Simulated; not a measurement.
# In₂SbAs: geometry relaxation (part 1 of 3)

- system: In₂SbAs (4 atoms in the cell)
- method: DFT PBEsol, scalar-relativistic, plane waves, PAW, no spin polarisation

The structure derives from a Materials Project entry. It belongs to a series of runs on one base structure; here: relaxed at 25 GPa. Figures and captions count atoms from 1; the log counts them from 0 in places.

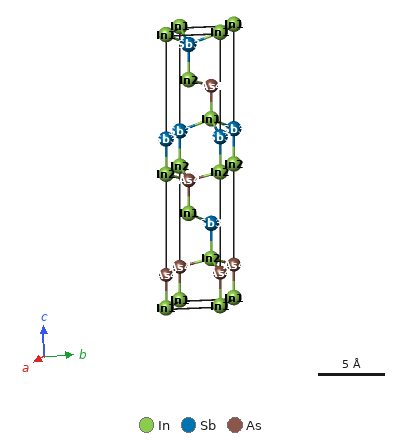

Figure 1. The input geometry (ball-and-stick view of the cell 3 times as large as that of the calculation, set on its symmetry axes, seen slightly off an axis; atoms are numbered from 1 in the order of the input). An atom can appear more than once, as a periodic image. Near neighbours in the periodic cell (some may lie outside the picture): In has 1 As at 2.54 Å and 3 Sb at 2.67 Å; In has 3 As at 2.58 Å and 1 Sb at 2.70 Å; Sb has 4 In at 2.67 to 2.70 Å; As has 4 In at 2.54 to 2.58 Å.

## Input
```yaml
crystal:
  lattice:
    - [2.1367879401, 1.2336750924, 7.0065585268]
    - [-2.1367879401, 1.2336750924, 7.0065585268]
    - [0.0, -2.4673501849, 7.0065585268]
  atoms:
    - { symbol: In, position: [0.9943533878, 0.9943533878, 0.9943533878] }
    - { symbol: In, position: [0.5053054432, 0.5053054432, 0.5053054432] }
    - { symbol: Sb, position: [0.3766272036, 0.3766272036, 0.3766272036] }
    - { symbol: As, position: [0.8737139655, 0.8737139655, 0.8737139655] }
basis:
  ecutwfc: 420
kpoints:
  mp_grid: { grid: [12, 12, 12] }
hamiltonian:
  xc: pbesol
scf:
  occupations: { method: fermi_dirac, width: 0.15 }
output:
  forces: true
  stress: true
  eigenvalues: true
relax:
  adjacent_minimum: "off"
  f_tol: 0.001
  max_steps: 60
  cell: { stress_tol: 0.02, p_target: 25.0 }
```

Run on 2 threads of Intel Xeon @ 2.50GHz (Skylake/Cascade Lake), 32 GiB of memory available, shared host.

Run as:
```bash
dft run input.yaml --threads 2 --pin off --max-ram 7168MiB --backend cpu --events-out ev --progress --plain --runs-dir out
```

## Log
```
basis.fft_grid_basis auto: the FFT boxes are laid along the combinations [[1, 0, -1], [0, 1, -1], [0, 0, 1]] of the cell's own vectors, 4.274, 4.274 and 7.428 Å long. The dense box has 30×30×50 points. Along the cell's own vectors, as sized, it would have 50×50×50, 2.78 times as many. Of the 6 symmetry operations that the crystal satisfies within crystal.symmetry.tolerance (time reversal apart; of a slab, those that keep its plane) the dense box along the cell's own vectors carries 6, and the one as laid loses 4 of those. basis.fft_grid_basis: typed keeps the cell's own vectors: state it where this run's energies or levels are differenced outside the engine with another run's, or held beside a run that keeps those vectors.
band count auto-derived: 35 (N_el = 56.0; filled up to band 28; 34 by the electrons, moments and atoms)
Engine: dft, x86_64-unknown-linux-gnu
Pseudopotentials: kind: paw
Pseudopotential: In, paw, valence charge 13, recommended cutoff 420 eV (normal), In.paw
Pseudopotential: Sb, paw, valence charge 15, recommended cutoff 420 eV (normal), Sb.paw
Pseudopotential: As, paw, valence charge 15, recommended cutoff 420 eV (normal), As.paw
Functional definition: PBEsol
  exchange = pbesol_x
  correlation = pbesol_c
Crystal: 4 atoms, lattice volume = 110.820 Å³
Basis set: ecut = 420 eV, 2135 PW (Γ), FFT grids on a1−a3, a2−a3, a3, exchange–correlation on 60×60×100 points (8 copies of the dense FFT grid, shifted against one another)
Bands: 35, of which v1, the nominal top of the filled ones, is band 28 counted from 1 (27 counted from 0)
Symmetry: 6 space group operations
Space group: R3m (ITA 160), of the structure as read, at distance tolerance 4.8e-5 Å
k-points: 189 of 1728 (time reversal used)
Non-local potential: In, projectors of the file, l = 0: 2, l = 1: 2, l = 2: 2, l = 3: 2
Non-local potential: Sb, projectors of the file, l = 0: 2, l = 1: 2, l = 2: 2, l = 3: 2
Non-local potential: As, projectors of the file, l = 0: 2, l = 1: 2, l = 2: 3, l = 3: 1
PAW form: soft (Blöchl's): semilocal exchange-correlation on the pseudo side does not see the compensation charge
PAW frozen core: In, regenerated for the run's functional, and the local potential with it (the file was generated under x = pbe(κ = 0.804, μ = 0.2195149727645171), c = pbe(β = 0.06672455060314922))
PAW frozen core: Sb, regenerated for the run's functional, and the local potential with it (the file was generated under x = pbe(κ = 0.804, μ = 0.2195149727645171), c = pbe(β = 0.06672455060314922))
PAW frozen core: As, regenerated for the run's functional, and the local potential with it (the file was generated under x = pbe(κ = 0.804, μ = 0.2195149727645171), c = pbe(β = 0.06672455060314922))
PAW one-centre angular grid: In, 590 points (default); XC on 64 Gauss nodes
PAW one-centre angular grid: Sb, 590 points (default); XC on 64 Gauss nodes
PAW one-centre angular grid: As, 590 points (default); XC on 64 Gauss nodes
Initial density: superposition of atomic densities (neutral atoms: chi_scale 0, normalization atom), corrected by the library's trained network
Initial wavefunctions: pseudopotential atomic-orbital guess
Functional: x = pbesol(κ = 0.804, μ = 0.12345679012345678), c = pbesol(β = 0.046)
SCF iter   1: F=—  HF=-22272.069906 eV  |F-HF|=—  |Δ(HF+E_count)|=         —  Δρ=4.34e-3  dr2=3.41e-2  ethr=1.77e-3  ⟨swp⟩=6.7  Hψ=29856  notcnv=0
preconditioner: auto → Kerker (q_TF=auto, 2.435 Å⁻¹)  [metal: Δε(μ)=0.133 eV  Ē_g=14.341 eV  σ=0.150 eV  W_gap=0.21  n_scr=28 (ndim 8)  ℏωp=21.2 eV  f_vac=0.072  D(μ)=0.14/eV (n_scr^D=0)]
SCF iter   2: F=—  HF=-22272.061031 eV  |F-HF|=—  |Δ(HF+E_count)|=   8.88e-3  Δρ=2.44e-3  dr2=1.35e-2  ethr=6.08e-5  ⟨swp⟩=1.0  Hψ=8155  notcnv=0
SCF iter   3: F=—  HF=-22272.057793 eV  |F-HF|=—  |Δ(HF+E_count)|=   3.24e-3  Δρ=7.77e-4  dr2=2.05e-3  ethr=2.41e-5  ⟨swp⟩=2.9  Hψ=10980  notcnv=0
SCF iter   4: F=—  HF=-22272.057443 eV  |F-HF|=—  |Δ(HF+E_count)|=   3.50e-4  Δρ=4.32e-4  dr2=6.36e-4  ethr=3.66e-6  ⟨swp⟩=2.0  Hψ=11796  notcnv=0
SCF iter   5: F=—  HF=-22272.057460 eV  |F-HF|=—  |Δ(HF+E_count)|=   1.66e-5  Δρ=1.71e-4  dr2=1.11e-4  ethr=1.14e-6  ⟨swp⟩=2.0  Hψ=11873  notcnv=0
SCF iter   6: F=—  HF=-22272.057451 eV  |F-HF|=—  |Δ(HF+E_count)|=   8.63e-6  Δρ=9.02e-5  dr2=2.80e-5  ethr=1.99e-7  ⟨swp⟩=2.0  Hψ=11916  notcnv=0
SCF iter   7: F=—  HF=-22272.057443 eV  |F-HF|=—  |Δ(HF+E_count)|=   7.60e-6  Δρ=3.36e-5  dr2=5.20e-6  ethr=5.01e-8  ⟨swp⟩=2.0  Hψ=11907  notcnv=0
SCF iter   8: F=—  HF=-22272.057443 eV  |F-HF|=—  |Δ(HF+E_count)|=   4.14e-7  Δρ=1.54e-5  dr2=1.12e-6  ethr=9.29e-9  ⟨swp⟩=2.1  Hψ=8099  notcnv=0
SCF iter   9: F=-22272.057443 eV  HF=-22272.057443 eV  |F-HF|=4.29e-9  |Δ(HF+E_count)|=   6.97e-8  Δρ=5.33e-6  dr2=5.87e-8  ethr=1.79e-10  ⟨swp⟩=3.9  Hψ=28948  notcnv=0
SCF 1 converged in 9 iterations: F = -22272.057443 eV  dr2 = 5.87e-8
  greatest PAW one-centre occupation: 0.999 electrons in one spin orbital (limit 2), on the As atom at site 3 (counted from 0), in its partial waves of l = 2
relax step   1: F+E_penalty+E_count = -22272.05744293 eV  Δ(F+E_penalty+E_count) = +0.000e0 eV  max|allowed force component| = 4.916e-4 eV/Å  Δτ_max = 0.0000 Å  P = +7.994 GPa  Ω = 110.820 Å³  (9 SCF iters, dr2 threshold 1.00e-7 eV, accepted)
Crystal: 4 atoms, lattice volume = 95.422 Å³
Basis set: ecut = 420 eV, 1865 PW (Γ), FFT grids on a1−a3, a2−a3, a3, exchange–correlation on 60×60×100 points (8 copies of the dense FFT grid, shifted against one another)
Initial density: handed on by an earlier stage of this run
Initial wavefunctions: those handed on with the density
iter 1 solved again at ethr=6.06e-5 eV; its pass at ethr=3.10e-3 eV (dr2=3.40e-2 eV) is discarded
SCF iter   1: F=—  HF=-22270.568342 eV  |F-HF|=—  |Δ(HF+E_count)|=         —  Δρ=5.47e-3  dr2=3.45e-2  ethr=6.06e-5  ⟨swp⟩=1.9  Hψ=36593  notcnv=0
preconditioner: auto → Kerker (q_TF=auto, 2.496 Å⁻¹)  [metal: Δε(μ)=0.188 eV  Ē_g=15.071 eV  σ=0.150 eV  W_gap=0.30  n_scr=28 (ndim 8)  ℏωp=22.8 eV  f_vac=0.009  D(μ)=0.10/eV (n_scr^D=0)]
SCF iter   2: F=—  HF=-22270.565512 eV  |F-HF|=—  |Δ(HF+E_count)|=   2.83e-3  Δρ=3.52e-3  dr2=1.63e-2  ethr=6.06e-5  ⟨swp⟩=1.0  Hψ=6615  notcnv=0
SCF iter   3: F=—  HF=-22270.564179 eV  |F-HF|=—  |Δ(HF+E_count)|=   1.33e-3  Δρ=8.40e-4  dr2=1.75e-3  ethr=2.91e-5  ⟨swp⟩=2.7  Hψ=11061  notcnv=0
SCF iter   4: F=—  HF=-22270.564020 eV  |F-HF|=—  |Δ(HF+E_count)|=   1.58e-4  Δρ=5.07e-4  dr2=6.78e-4  ethr=3.12e-6  ⟨swp⟩=2.0  Hψ=11823  notcnv=0
SCF iter   5: F=—  HF=-22270.564054 eV  |F-HF|=—  |Δ(HF+E_count)|=   3.37e-5  Δρ=1.70e-4  dr2=1.02e-4  ethr=1.21e-6  ⟨swp⟩=2.1  Hψ=8044  notcnv=0
SCF iter   6: F=—  HF=-22270.564047 eV  |F-HF|=—  |Δ(HF+E_count)|=   7.32e-6  Δρ=6.06e-5  dr2=2.03e-5  ethr=1.83e-7  ⟨swp⟩=2.0  Hψ=7908  notcnv=0
SCF iter   7: F=—  HF=-22270.564042 eV  |F-HF|=—  |Δ(HF+E_count)|=   4.39e-6  Δρ=3.28e-5  dr2=4.65e-6  ethr=3.63e-8  ⟨swp⟩=2.1  Hψ=7782  notcnv=0
SCF iter   8: F=-22270.564041 eV  HF=-22270.564042 eV  |F-HF|=1.58e-7  |Δ(HF+E_count)|=   8.79e-7  Δρ=1.14e-5  dr2=2.40e-7  ethr=7.14e-10  ⟨swp⟩=5.3  Hψ=30673  notcnv=0
SCF 2 converged in 8 iterations: F = -22270.564041 eV  dr2 = 2.40e-7
relax step   2: F+E_penalty+E_count = -22270.56404146 eV  Δ(F+E_penalty+E_count) = +1.493e0 eV  max|allowed force component| = 4.868e-1 eV/Å  Δτ_max = 0.0153 Å  P = +25.146 GPa  Ω = 95.422 Å³  energy of the carried Pulay correction = +3.852e-3 eV  (8 SCF iters, dr2 threshold 4.00e-7 eV, accepted)
Crystal: 4 atoms, lattice volume = 95.417 Å³
iter 1 solved again at ethr=6.92e-6 eV; its pass at ethr=3.10e-3 eV (dr2=3.88e-3 eV) is discarded
SCF iter   1: F=—  HF=-22270.579716 eV  |F-HF|=—  |Δ(HF+E_count)|=         —  Δρ=1.90e-3  dr2=4.09e-3  ethr=6.92e-6  ⟨swp⟩=2.7  Hψ=32776  notcnv=0
preconditioner: auto → Kerker (q_TF=auto, 2.496 Å⁻¹)  [metal: Δε(μ)=0.116 eV  Ē_g=15.090 eV  σ=0.150 eV  W_gap=0.19  n_scr=28 (ndim 8)  ℏωp=22.8 eV  f_vac=0.026  D(μ)=0.14/eV (n_scr^D=0)]
SCF iter   2: F=—  HF=-22270.579075 eV  |F-HF|=—  |Δ(HF+E_count)|=   6.41e-4  Δρ=9.83e-4  dr2=1.84e-3  ethr=6.92e-6  ⟨swp⟩=1.0  Hψ=6615  notcnv=0
SCF iter   3: F=—  HF=-22270.578665 eV  |F-HF|=—  |Δ(HF+E_count)|=   4.10e-4  Δρ=2.61e-4  dr2=4.69e-4  ethr=3.29e-6  ⟨swp⟩=2.0  Hψ=7029  notcnv=0
SCF iter   4: F=—  HF=-22270.578550 eV  |F-HF|=—  |Δ(HF+E_count)|=   1.15e-4  Δρ=1.43e-4  dr2=1.05e-4  ethr=8.37e-7  ⟨swp⟩=2.0  Hψ=11907  notcnv=0
SCF iter   5: F=—  HF=-22270.578519 eV  |F-HF|=—  |Δ(HF+E_count)|=   3.16e-5  Δρ=7.73e-5  dr2=1.83e-5  ethr=1.88e-7  ⟨swp⟩=2.0  Hψ=11914  notcnv=0
SCF iter   6: F=—  HF=-22270.578511 eV  |F-HF|=—  |Δ(HF+E_count)|=   7.71e-6  Δρ=3.19e-5  dr2=2.61e-6  ethr=3.27e-8  ⟨swp⟩=2.0  Hψ=11912  notcnv=0
SCF iter   7: F=-22270.578511 eV  HF=-22270.578511 eV  |F-HF|=1.26e-7  |Δ(HF+E_count)|=   3.28e-7  Δρ=1.04e-5  dr2=3.43e-7  ethr=7.14e-10  ⟨swp⟩=5.2  Hψ=28718  notcnv=0
SCF 3 converged in 7 iterations: F = -22270.578511 eV  dr2 = 3.43e-7
relax step   3: F+E_penalty+E_count = -22270.57851056 eV  Δ(F+E_penalty+E_count) = -1.447e-2 eV  max|allowed force component| = 5.416e-2 eV/Å  Δτ_max = 0.0325 Å  P = +24.931 GPa  Ω = 95.417 Å³  energy of the carried Pulay correction = +3.853e-3 eV  (7 SCF iters, dr2 threshold 4.00e-7 eV, accepted)
Crystal: 4 atoms, lattice volume = 95.323 Å³
iter 1 solved again at ethr=2.52e-7 eV; its pass at ethr=3.10e-3 eV (dr2=1.41e-4 eV) is discarded
SCF iter   1: F=—  HF=-22270.564406 eV  |F-HF|=—  |Δ(HF+E_count)|=         —  Δρ=3.65e-4  dr2=1.40e-4  ethr=2.52e-7  ⟨swp⟩=3.1  Hψ=35925  notcnv=0
preconditioner: auto → Kerker (q_TF=auto, 2.497 Å⁻¹)  [metal: Δε(μ)=0.066 eV  Ē_g=15.090 eV  σ=0.150 eV  W_gap=0.11  n_scr=28 (ndim 8)  ℏωp=22.8 eV  f_vac=0.025  D(μ)=0.16/eV (n_scr^D=0)]
SCF iter   2: F=—  HF=-22270.564383 eV  |F-HF|=—  |Δ(HF+E_count)|=   2.25e-5  Δρ=2.10e-4  dr2=7.30e-5  ethr=2.50e-7  ⟨swp⟩=1.0  Hψ=6615  notcnv=0
SCF iter   3: F=—  HF=-22270.564366 eV  |F-HF|=—  |Δ(HF+E_count)|=   1.72e-5  Δρ=4.69e-5  dr2=1.61e-5  ethr=1.30e-7  ⟨swp⟩=2.0  Hψ=7103  notcnv=0
SCF iter   4: F=—  HF=-22270.564362 eV  |F-HF|=—  |Δ(HF+E_count)|=   3.57e-6  Δρ=2.78e-5  dr2=3.89e-6  ethr=2.88e-8  ⟨swp⟩=2.0  Hψ=11909  notcnv=0
SCF iter   5: F=—  HF=-22270.564361 eV  |F-HF|=—  |Δ(HF+E_count)|=   1.19e-6  Δρ=1.41e-5  dr2=5.32e-7  ethr=6.95e-9  ⟨swp⟩=2.0  Hψ=11915  notcnv=0
SCF iter   6: F=-22270.564361 eV  HF=-22270.564361 eV  |F-HF|=2.22e-8  |Δ(HF+E_count)|=   2.21e-7  Δρ=5.96e-6  dr2=6.01e-8  ethr=3.27e-10  ⟨swp⟩=6.5  Hψ=29139  notcnv=0
SCF 4 converged in 6 iterations: F = -22270.564361 eV  dr2 = 6.01e-8
relax step   4: F+E_penalty+E_count = -22270.56436101 eV  Δ(F+E_penalty+E_count) = +1.415e-2 eV  max|allowed force component| = 1.102e-2 eV/Å  Δτ_max = 0.0069 Å  P = +25.019 GPa  Ω = 95.323 Å³  energy of the carried Pulay correction = +3.878e-3 eV  (6 SCF iters, dr2 threshold 1.83e-7 eV, accepted)
Crystal: 4 atoms, lattice volume = 95.338 Å³
iter 1 solved again at ethr=1.38e-9 eV; its pass at ethr=3.10e-3 eV (dr2=7.72e-7 eV) is discarded
SCF iter   1: F=—  HF=-22270.566807 eV  |F-HF|=—  |Δ(HF+E_count)|=         —  Δρ=2.90e-5  dr2=7.71e-7  ethr=1.38e-9  ⟨swp⟩=3.0  Hψ=36756  notcnv=0
preconditioner: auto → Kerker (q_TF=auto, 2.497 Å⁻¹)  [metal: Δε(μ)=0.059 eV  Ē_g=15.089 eV  σ=0.150 eV  W_gap=0.10  n_scr=28 (ndim 8)  ℏωp=22.8 eV  f_vac=0.025  D(μ)=0.16/eV (n_scr^D=0)]
SCF iter   2: F=—  HF=-22270.566805 eV  |F-HF|=—  |Δ(HF+E_count)|=   1.89e-6  Δρ=1.74e-5  dr2=3.79e-7  ethr=1.38e-9  ⟨swp⟩=1.0  Hψ=6615  notcnv=0
SCF iter   3: F=—  HF=-22270.566805 eV  |F-HF|=—  |Δ(HF+E_count)|=   7.23e-8  Δρ=3.41e-6  dr2=5.50e-8  ethr=6.77e-10  ⟨swp⟩=2.1  Hψ=11480  notcnv=0
SCF iter   4: F=—  HF=-22270.566805 eV  |F-HF|=—  |Δ(HF+E_count)|=   8.64e-9  Δρ=2.01e-6  dr2=2.26e-8  ethr=9.82e-11  ⟨swp⟩=2.0  Hψ=9289  notcnv=0
SCF iter   5: F=-22270.566805 eV  HF=-22270.566805 eV  |F-HF|=2.55e-9  |Δ(HF+E_count)|=   5.93e-9  Δρ=9.65e-7  dr2=3.67e-9  ethr=1.36e-11  ⟨swp⟩=3.0  Hψ=23000  notcnv=0
SCF 5 converged in 5 iterations: F = -22270.566805 eV  dr2 = 3.67e-9
relax step   5: F+E_penalty+E_count = -22270.56680523 eV  Δ(F+E_penalty+E_count) = -2.444e-3 eV  max|allowed force component| = 1.615e-3 eV/Å  Δτ_max = 0.0006 Å  P = +24.998 GPa  Ω = 95.338 Å³  energy of the carried Pulay correction = +3.874e-3 eV  (5 SCF iters, dr2 threshold 7.59e-9 eV, accepted)
iter 1 solved again at ethr=1.57e-10 eV; its pass at ethr=3.10e-3 eV (dr2=8.81e-8 eV) is discarded
SCF iter   1: F=—  HF=-22270.566705 eV  |F-HF|=—  |Δ(HF+E_count)|=         —  Δρ=9.53e-6  dr2=8.68e-8  ethr=1.57e-10  ⟨swp⟩=3.0  Hψ=34018  notcnv=0
preconditioner: auto → Kerker (q_TF=auto, 2.497 Å⁻¹)  [metal: Δε(μ)=0.060 eV  Ē_g=15.089 eV  σ=0.150 eV  W_gap=0.10  n_scr=28 (ndim 8)  ℏωp=22.8 eV  f_vac=0.025  D(μ)=0.16/eV (n_scr^D=0)]
SCF iter   2: F=—  HF=-22270.566703 eV  |F-HF|=—  |Δ(HF+E_count)|=   1.78e-6  Δρ=5.44e-6  dr2=4.14e-8  ethr=1.55e-10  ⟨swp⟩=1.0  Hψ=6615  notcnv=0
SCF iter   3: F=—  HF=-22270.566703 eV  |F-HF|=—  |Δ(HF+E_count)|=   1.16e-8  Δρ=1.12e-6  dr2=6.43e-9  ethr=7.39e-11  ⟨swp⟩=2.0  Hψ=7403  notcnv=0
SCF iter   4: F=—  HF=-22270.566703 eV  |F-HF|=—  |Δ(HF+E_count)|=   1.31e-9  Δρ=5.65e-7  dr2=1.60e-9  ethr=1.15e-11  ⟨swp⟩=2.0  Hψ=11845  notcnv=0
SCF iter   5: F=—  HF=-22270.566703 eV  |F-HF|=—  |Δ(HF+E_count)|=  4.73e-10  Δρ=3.24e-7  dr2=3.98e-10  ethr=2.86e-12  ⟨swp⟩=2.0  Hψ=11895  notcnv=0
SCF iter   6: F=-22270.566703 eV  HF=-22270.566703 eV  |F-HF|=5.09e-11  |Δ(HF+E_count)|=  1.02e-10  Δρ=1.52e-7  dr2=7.76e-11  ethr=1.00e-12  ⟨swp⟩=5.0  Hψ=21255  notcnv=0
SCF 6 converged in 6 iterations: F = -22270.566703 eV  dr2 = 7.76e-11
relax step   6: F+E_penalty+E_count = -22270.56670326 eV  Δ(F+E_penalty+E_count) = +1.020e-4 eV  max|allowed force component| = 8.864e-4 eV/Å  Δτ_max = 0.0002 Å  P = +24.999 GPa  Ω = 95.338 Å³  energy of the carried Pulay correction = +3.874e-3 eV  (6 SCF iters, dr2 threshold 1.63e-10 eV, accepted)
Basis set: ecut = 420 eV, 1865 PW (Γ), FFT grids on a1−a3, a2−a3, a3, exchange–correlation on 60×60×96 points (8 copies of the dense FFT grid, shifted against one another)
Initial wavefunctions: pseudopotential atomic-orbital guess (no wavefunctions were taken with the density)
iter 1 solved again at ethr=3.47e-7 eV; its pass at ethr=3.10e-3 eV (dr2=1.94e-4 eV) is discarded
SCF iter   1: F=—  HF=-22270.563109 eV  |F-HF|=—  |Δ(HF+E_count)|=         —  Δρ=1.94e-4  dr2=5.87e-6  ethr=3.47e-7  ⟨swp⟩=3.0  Hψ=45253  notcnv=0
preconditioner: auto → Kerker (q_TF=auto, 2.497 Å⁻¹)  [metal: Δε(μ)=0.060 eV  Ē_g=15.090 eV  σ=0.150 eV  W_gap=0.10  n_scr=28 (ndim 8)  ℏωp=22.8 eV  f_vac=0.025  D(μ)=0.16/eV (n_scr^D=0)]
SCF iter   2: F=—  HF=-22270.563108 eV  |F-HF|=—  |Δ(HF+E_count)|=   9.33e-7  Δρ=9.92e-5  dr2=1.66e-6  ethr=1.05e-8  ⟨swp⟩=2.0  Hψ=11315  notcnv=0
SCF iter   3: F=—  HF=-22270.563109 eV  |F-HF|=—  |Δ(HF+E_count)|=   8.45e-7  Δρ=2.60e-5  dr2=2.13e-7  ethr=2.97e-9  ⟨swp⟩=2.6  Hψ=10519  notcnv=0
SCF iter   4: F=—  HF=-22270.563109 eV  |F-HF|=—  |Δ(HF+E_count)|=   1.92e-9  Δρ=4.09e-6  dr2=1.75e-8  ethr=3.81e-10  ⟨swp⟩=2.0  Hψ=11840  notcnv=0
SCF iter   5: F=—  HF=-22270.563109 eV  |F-HF|=—  |Δ(HF+E_count)|=   1.13e-8  Δρ=1.51e-6  dr2=2.61e-9  ethr=3.13e-11  ⟨swp⟩=2.0  Hψ=11881  notcnv=0
SCF iter   6: F=—  HF=-22270.563109 eV  |F-HF|=—  |Δ(HF+E_count)|=  1.93e-10  Δρ=2.85e-7  dr2=3.54e-10  ethr=4.66e-12  ⟨swp⟩=2.5  Hψ=9984  notcnv=0
SCF iter   7: F=—  HF=-22270.563109 eV  |F-HF|=—  |Δ(HF+E_count)|=  6.91e-11  Δρ=1.22e-7  dr2=5.53e-11  ethr=1.00e-12  ⟨swp⟩=1.9  Hψ=6927  notcnv=0
SCF iter   8: F=—  HF=-22270.563109 eV  |F-HF|=—  |Δ(HF+E_count)|=  1.46e-11  Δρ=5.08e-8  dr2=7.38e-12  ethr=1.00e-12  ⟨swp⟩=1.0  Hψ=6615  notcnv=0
SCF iter   9: F=-22270.563109 eV  HF=-22270.563109 eV  |F-HF|=7.28e-12  |Δ(HF+E_count)|=  7.28e-12  Δρ=2.34e-8  dr2=1.56e-12  ethr=1.00e-12  ⟨swp⟩=6.0  Hψ=25577  notcnv=0
SCF 7 converged in 9 iterations: F = -22270.563109 eV  dr2 = 1.56e-12
relax step   7: F+E_penalty+E_count = -22270.56310869 eV  Δ(F+E_penalty+E_count) = +3.595e-3 eV  max|allowed force component| = 1.013e-3 eV/Å  Δτ_max = 0.0000 Å  P = +24.988 GPa  Ω = 95.338 Å³  stress off target by 1.30e-2 GPa  SCF on the basis re-selected at this cell (its energy is not comparable with the rows above)  (9 SCF iters)
basis re-selected at this cell: Δ(F+E_penalty+E_count) = +3.595e-3 eV, ΔP = -0.012 GPa vs the last step (what re-selecting the basis moved, of the pressure what is left beyond the Pulay correction that the steps carried, after the strain that the cell walked since its last selection, with what the two solves' SCF thresholds leave and, on support functions, any second-order correction that the steps lacked; it is no measure of the basis error at this ecutwfc). The dense FFT grid was sized anew with the basis: this SCF ran on 30×30×48 points, the steps before it on 30×30×50, so part of this shift can come from that change (see relax.cell in the input reference). This SCF's stress stands 1.30e-2 GPa from its target on what of the cell is left free (relax.cell.stress_tol is 2.00e-2 GPa) and its largest allowed force component is 1.01e-3 eV/Å (relax.f_tol is 1.00e-3 eV/Å): not within both, so this SCF does not close the relaxation
iter 1 solved again at ethr=3.57e-10 eV; its pass at ethr=3.10e-3 eV (dr2=2.00e-7 eV) is discarded
```

Run time: the PBEsol cell relaxation behind this (4 atoms in its input) took 5.5 min (wall time) on 2 threads of Intel Xeon Platinum 8259CL (Skylake/Cascade Lake). The machine was shared, so the time is rough. The program was a development build.
